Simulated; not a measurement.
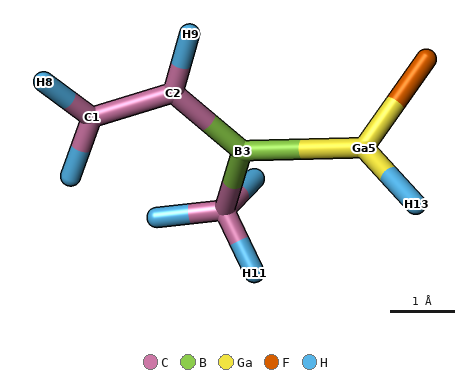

Fig. 1: The structure as given in the input (stick view, seen at a tilt; atoms are numbered from 1 in the order of the input). Sticks mark near contacts. Bond lengths as drawn: B–C 1.54 to 1.56 Å, B–Ga 2.10 Å, C–C 1.34 Å, C–H 1.09 to 1.10 Å, F–Ga 1.78 Å and Ga–H 1.57 Å.

## C$_{3}$H$_{7}$BFGa: molecular dynamics (part 1 of 2)

System: C$_{3}$H$_{7}$BFGa, SMILES C=C[B](C)[GaH][F].
Method: RKS PBE/def2-SVP.

The geometry comes from this level: PBE0-D4/def2-TZVP. Figures and captions count atoms from 1; the log counts them from 0 in places.

**Input**
```yaml
crystal:
  periodic: [false, false, false]
  atoms:
    - {symbol: C, position_ang: [-2.152053, -0.521389, -0.004542]}
    - {symbol: C, position_ang: [-1.228599, 0.443796, -0.087081]}
    - {symbol: B, position_ang: [0.278241, 0.115487, -0.015043]}
    - {symbol: C, position_ang: [0.874061, -1.185274, -0.638018]}
    - {symbol: Ga, position_ang: [1.543167, 1.494060, 0.946041]}
    - {symbol: F, position_ang: [1.962644, 2.902995, -0.053284]}
    - {symbol: H, position_ang: [-1.875383, -1.571571, 0.007834]}
    - {symbol: H, position_ang: [-3.212757, -0.306295, 0.088671]}
    - {symbol: H, position_ang: [-1.583312, 1.473341, -0.065594]}
    - {symbol: H, position_ang: [1.374975, -0.866610, -1.565588]}
    - {symbol: H, position_ang: [1.655938, -1.659333, -0.038850]}
    - {symbol: H, position_ang: [0.131950, -1.934407, -0.929054]}
    - {symbol: H, position_ang: [2.231130, 1.615211, 2.354496]}
basis:
  gaussian: {orbitals: def2-SVP}
hamiltonian: {xc: {name: PBE}}
md: {timestep: 2 fs, n_steps: 50, ensemble: nvt_nose_hoover, temperature: 300, initial_velocities: maxwell_boltzmann, seed: 44}
```

Launched with:
```bash
dft run in.yaml --threads 2 --pin off --events-out ev --progress --plain --max-ram 32768MiB --backend cpu
```

**Log**
```
Functional definition: PBE
  name "PBE"
  cite "Perdew, Burke & Ernzerhof, Phys. Rev. Lett. 77, 3865 (1996) doi:10.1103/PhysRevLett.77.3865"
  parent pbe
  parameter kappa = 0.804
  parameter beta = 0.06672455060314922
  exchange = pbe_x(kappa = kappa, mu = beta*pi^2/3)
  correlation = pbe_c(beta = beta)
1537 factors; their error is unknown
mean field evaluation 1: about -58953.9345 eV, gradient 8.1e1 eV
mean field evaluation 2: about -58907.2527 eV, gradient 1.7e2 eV
mean field evaluation 4: about -58968.3854 eV, gradient 1.1e1 eV
mean field evaluation 8: about -58968.6246 eV, gradient 1.7e-1 eV
mean field evaluation 16: about -58968.5540 eV, gradient 1.8e-3 eV
mean field -58968.55399777 eV, -2167.0543890966 hartree, gradient 4.0e-5 eV, S^2 0.000000; 0 other end points of the search recorded, 0 dependent functions left out
the calculation of the forces begins
reference -58968.55404236 eV, -2167.0543907351 hartree; 35, 35 occupied and 102, 102 virtual orbitals, 1537 factors
md step     0: t =     0.00 fs  T =   300.0 K  F+E_penalty+E_count = -58968.55399777 eV  E_kin = 0.426558 eV  conserved = -58968.12743978 eV  (30 SCF iters)
these checks for a lower state are left out or cut short: starts, cluster_reference, orbital_swaps, neighbouring_geometries, increment
1537 factors; their error is unknown
mean field -58968.45473893 eV, -2167.0507414015 hartree, gradient 1.9e-5 eV, S^2 0.000000; 0 other end points of the search recorded, 0 dependent functions left out
the calculation of the forces begins
reference -58968.45478361 eV, -2167.0507430434 hartree; 35, 35 occupied and 102, 102 virtual orbitals, 1537 factors
md step     1: t =     2.00 fs  T =   245.3 K  F+E_penalty+E_count = -58968.45473893 eV  E_kin = 0.348811 eV  conserved = -58968.10593416 eV  (30 SCF iters)
[... from here on the SCF iterations and repeated set-up lines of each step are left out, up to the last step ...]
md step     2: t =     4.00 fs  T =   204.6 K  F+E_penalty+E_count = -58968.40506010 eV  E_kin = 0.290922 eV  conserved = -58968.11419379 eV  (32 SCF iters)
md step     3: t =     6.00 fs  T =   170.2 K  F+E_penalty+E_count = -58968.35608448 eV  E_kin = 0.241950 eV  conserved = -58968.11429833 eV  (32 SCF iters)
md step     4: t =     8.00 fs  T =   138.9 K  F+E_penalty+E_count = -58968.29752721 eV  E_kin = 0.197445 eV  conserved = -58968.10041063 eV  (32 SCF iters)
md step     5: t =    10.00 fs  T =   183.3 K  F+E_penalty+E_count = -58968.38445021 eV  E_kin = 0.260602 eV  conserved = -58968.12444589 eV  (31 SCF iters)
md step     6: t =    12.00 fs  T =   178.2 K  F+E_penalty+E_count = -58968.36307185 eV  E_kin = 0.253444 eV  conserved = -58968.11060925 eV  (32 SCF iters)
md step     7: t =    14.00 fs  T =   168.6 K  F+E_penalty+E_count = -58968.35085425 eV  E_kin = 0.239758 eV  conserved = -58968.11252652 eV  (32 SCF iters)
md step     8: t =    16.00 fs  T =   172.6 K  F+E_penalty+E_count = -58968.36427387 eV  E_kin = 0.245462 eV  conserved = -58968.12077072 eV  (31 SCF iters)
md step     9: t =    18.00 fs  T =   124.2 K  F+E_penalty+E_count = -58968.27791474 eV  E_kin = 0.176610 eV  conserved = -58968.10379611 eV  (31 SCF iters)
md step    10: t =    20.00 fs  T =   138.5 K  F+E_penalty+E_count = -58968.30989249 eV  E_kin = 0.196880 eV  conserved = -58968.11606523 eV  (32 SCF iters)
md step    11: t =    22.00 fs  T =   141.7 K  F+E_penalty+E_count = -58968.31646291 eV  E_kin = 0.201474 eV  conserved = -58968.11872739 eV  (31 SCF iters)
md step    12: t =    24.00 fs  T =   126.7 K  F+E_penalty+E_count = -58968.27720389 eV  E_kin = 0.180093 eV  conserved = -58968.10158971 eV  (32 SCF iters)
md step    13: t =    26.00 fs  T =   178.1 K  F+E_penalty+E_count = -58968.37198903 eV  E_kin = 0.253209 eV  conserved = -58968.12420393 eV  (31 SCF iters)
md step    14: t =    28.00 fs  T =   160.7 K  F+E_penalty+E_count = -58968.33030644 eV  E_kin = 0.228500 eV  conserved = -58968.10836562 eV  (31 SCF iters)
md step    15: t =    30.00 fs  T =   179.3 K  F+E_penalty+E_count = -58968.35421158 eV  E_kin = 0.254947 eV  conserved = -58968.10705745 eV  (31 SCF iters)
md step    16: t =    32.00 fs  T =   226.5 K  F+E_penalty+E_count = -58968.44054591 eV  E_kin = 0.321983 eV  conserved = -58968.12792645 eV  (31 SCF iters)
md step    17: t =    34.00 fs  T =   200.8 K  F+E_penalty+E_count = -58968.37073268 eV  E_kin = 0.285580 eV  conserved = -58968.09624421 eV  (31 SCF iters)
md step    18: t =    36.00 fs  T =   251.4 K  F+E_penalty+E_count = -58968.46897578 eV  E_kin = 0.357475 eV  conserved = -58968.12450985 eV  (31 SCF iters)
md step    19: t =    38.00 fs  T =   232.0 K  F+E_penalty+E_count = -58968.43454595 eV  E_kin = 0.329850 eV  conserved = -58968.11981720 eV  (31 SCF iters)
md step    20: t =    40.00 fs  T =   162.4 K  F+E_penalty+E_count = -58968.31377061 eV  E_kin = 0.230921 eV  conserved = -58968.09975649 eV  (31 SCF iters)
md step    21: t =    42.00 fs  T =   165.1 K  F+E_penalty+E_count = -58968.33943735 eV  E_kin = 0.234705 eV  conserved = -58968.12321466 eV  (31 SCF iters)
md step    22: t =    44.00 fs  T =   121.7 K  F+E_penalty+E_count = -58968.25386543 eV  E_kin = 0.172995 eV  conserved = -58968.10081250 eV  (31 SCF iters)
md step    23: t =    46.00 fs  T =   157.1 K  F+E_penalty+E_count = -58968.31336225 eV  E_kin = 0.223330 eV  conserved = -58968.11149791 eV  (32 SCF iters)
md step    24: t =    48.00 fs  T =   209.1 K  F+E_penalty+E_count = -58968.39946681 eV  E_kin = 0.297265 eV  conserved = -58968.12577719 eV  (31 SCF iters)
md step    25: t =    50.00 fs  T =   166.4 K  F+E_penalty+E_count = -58968.31326647 eV  E_kin = 0.236539 eV  conserved = -58968.10254764 eV  (32 SCF iters)
md step    26: t =    52.00 fs  T =   163.9 K  F+E_penalty+E_count = -58968.32255894 eV  E_kin = 0.233045 eV  conserved = -58968.11740261 eV  (32 SCF iters)
md step    27: t =    54.00 fs  T =   119.5 K  F+E_penalty+E_count = -58968.25446991 eV  E_kin = 0.169868 eV  conserved = -58968.11434892 eV  (32 SCF iters)
md step    28: t =    56.00 fs  T =    81.1 K  F+E_penalty+E_count = -58968.17915217 eV  E_kin = 0.115366 eV  conserved = -58968.09492206 eV  (32 SCF iters)
md step    29: t =    58.00 fs  T =   132.4 K  F+E_penalty+E_count = -58968.28148873 eV  E_kin = 0.188299 eV  conserved = -58968.12590494 eV  (32 SCF iters)
md step    30: t =    60.00 fs  T =   113.3 K  F+E_penalty+E_count = -58968.22850849 eV  E_kin = 0.161107 eV  conserved = -58968.10201775 eV  (31 SCF iters)
md step    31: t =    62.00 fs  T =   138.8 K  F+E_penalty+E_count = -58968.26990163 eV  E_kin = 0.197342 eV  conserved = -58968.10922330 eV  (31 SCF iters)
md step    32: t =    64.00 fs  T =   171.3 K  F+E_penalty+E_count = -58968.32556175 eV  E_kin = 0.243513 eV  conserved = -58968.12133322 eV  (31 SCF iters)
md step    33: t =    66.00 fs  T =   144.6 K  F+E_penalty+E_count = -58968.25769114 eV  E_kin = 0.205543 eV  conserved = -58968.09418865 eV  (32 SCF iters)
md step    34: t =    68.00 fs  T =   205.2 K  F+E_penalty+E_count = -58968.36893333 eV  E_kin = 0.291767 eV  conserved = -58968.12236268 eV  (31 SCF iters)
md step    35: t =    70.00 fs  T =   214.0 K  F+E_penalty+E_count = -58968.36733051 eV  E_kin = 0.304288 eV  conserved = -58968.11210374 eV  (31 SCF iters)
md step    36: t =    72.00 fs  T =   195.5 K  F+E_penalty+E_count = -58968.32712939 eV  E_kin = 0.278024 eV  conserved = -58968.10201075 eV  (32 SCF iters)
md step    37: t =    74.00 fs  T =   215.7 K  F+E_penalty+E_count = -58968.37064146 eV  E_kin = 0.306696 eV  conserved = -58968.12078480 eV  (31 SCF iters)
md step    38: t =    76.00 fs  T =   166.4 K  F+E_penalty+E_count = -58968.27744353 eV  E_kin = 0.236620 eV  conserved = -58968.10137750 eV  (31 SCF iters)
md step    39: t =    78.00 fs  T =   184.1 K  F+E_penalty+E_count = -58968.30487663 eV  E_kin = 0.261742 eV  conserved = -58968.10716654 eV  (31 SCF iters)
md step    40: t =    80.00 fs  T =   226.2 K  F+E_penalty+E_count = -58968.37184732 eV  E_kin = 0.321611 eV  conserved = -58968.11840820 eV  (31 SCF iters)
md step    41: t =    82.00 fs  T =   217.0 K  F+E_penalty+E_count = -58968.33375171 eV  E_kin = 0.308482 eV  conserved = -58968.09795418 eV  (31 SCF iters)
md step    42: t =    84.00 fs  T =   254.4 K  F+E_penalty+E_count = -58968.40363861 eV  E_kin = 0.361786 eV  conserved = -58968.11936923 eV  (31 SCF iters)
md step    43: t =    86.00 fs  T =   217.0 K  F+E_penalty+E_count = -58968.33703974 eV  E_kin = 0.308535 eV  conserved = -58968.11086291 eV  (31 SCF iters)
md step    44: t =    88.00 fs  T =   179.8 K  F+E_penalty+E_count = -58968.26467610 eV  E_kin = 0.255607 eV  conserved = -58968.09552096 eV  (31 SCF iters)
md step    45: t =    90.00 fs  T =   191.6 K  F+E_penalty+E_count = -58968.30529907 eV  E_kin = 0.272495 eV  conserved = -58968.12312189 eV  (32 SCF iters)
md step    46: t =    92.00 fs  T =   135.8 K  F+E_penalty+E_count = -58968.19012746 eV  E_kin = 0.193146 eV  conserved = -58968.09073554 eV  (31 SCF iters)
md step    47: t =    94.00 fs  T =   158.7 K  F+E_penalty+E_count = -58968.23851744 eV  E_kin = 0.225642 eV  conserved = -58968.10975855 eV  (32 SCF iters)
md step    48: t =    96.00 fs  T =   181.3 K  F+E_penalty+E_count = -58968.26844246 eV  E_kin = 0.257724 eV  conserved = -58968.11124233 eV  (31 SCF iters)
md step    49: t =    98.00 fs  T =   178.2 K  F+E_penalty+E_count = -58968.24307067 eV  E_kin = 0.253351 eV  conserved = -58968.09410574 eV  (32 SCF iters)
these checks for a lower state are left out or cut short: starts, cluster_reference, orbital_swaps, neighbouring_geometries, increment
1537 factors; their error is unknown
mean field -58968.33576635 eV, -2167.0463692397 hartree, gradient 2.6e-5 eV, S^2 0.000000; 0 other end points of the search recorded, 0 dependent functions left out
the calculation of the forces begins
reference -58968.33581109 eV, -2167.0463708838 hartree; 35, 35 occupied and 102, 102 virtual orbitals, 1537 factors
1537 factors; their error is unknown
mean field evaluation 416: about -58954.1464 eV, gradient 7.9e1 eV
mean field -58968.33576635 eV, -2167.0463692397 hartree, gradient 2.6e-5 eV, S^2 0.000000; 1 other end points of the search recorded, 0 dependent functions left out
the calculation of the forces begins
reference -58968.33581109 eV, -2167.0463708838 hartree; 35, 35 occupied and 102, 102 virtual orbitals, 1537 factors
md step    50: t =   100.00 fs  T =   226.0 K  F+E_penalty+E_count = -58968.33576635 eV  E_kin = 0.321350 eV  conserved = -58968.12314280 eV  (31 SCF iters)
```

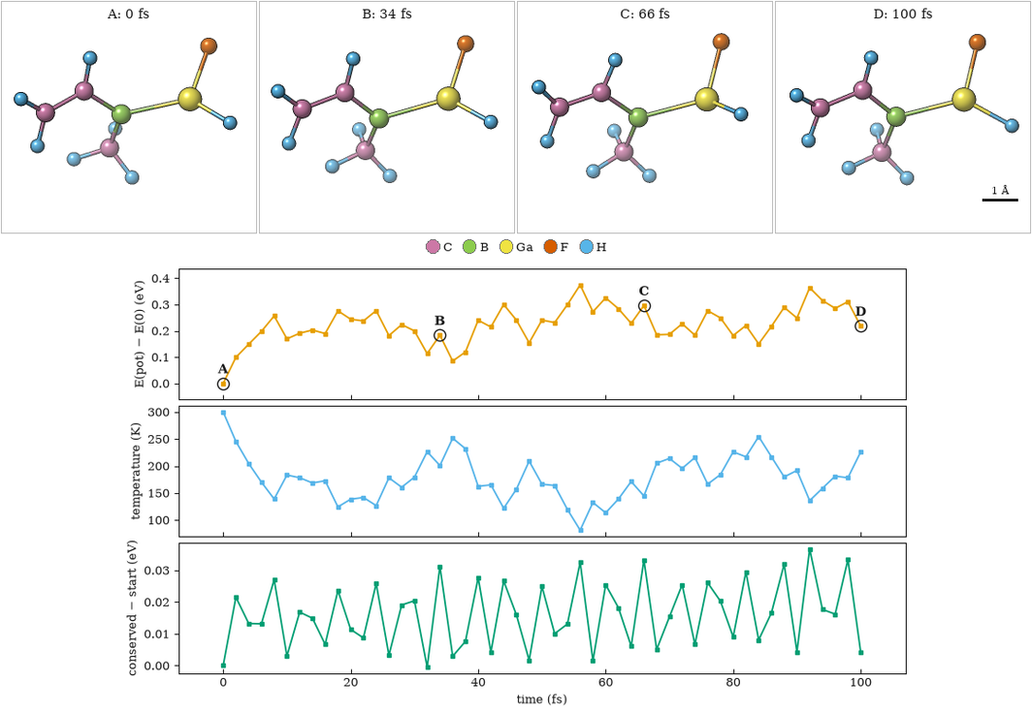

Fig. 2: Frames of the molecular dynamics (ball-and-stick, seen at a tilt) above the curves, on which the letters mark them. The trajectory kept here has 51 frames over 100 fs. The temperature starts at 300 K, ranges from 81 to 300 K and averages 176 K over the second half. The potential energy ends 0.218 eV above its first value. The conserved quantity stays within 0.037 eV. After an unweighted best fit of the last frame on the first, the root-mean-square displacement is 0.25 Å, and H13 has moved furthest (0.48 Å).

Run time: the run behind this (13 atoms in its input) took 2.3 min of wall time on 2 threads of AMD EPYC 7R13. The host was shared, and the program was a development build.
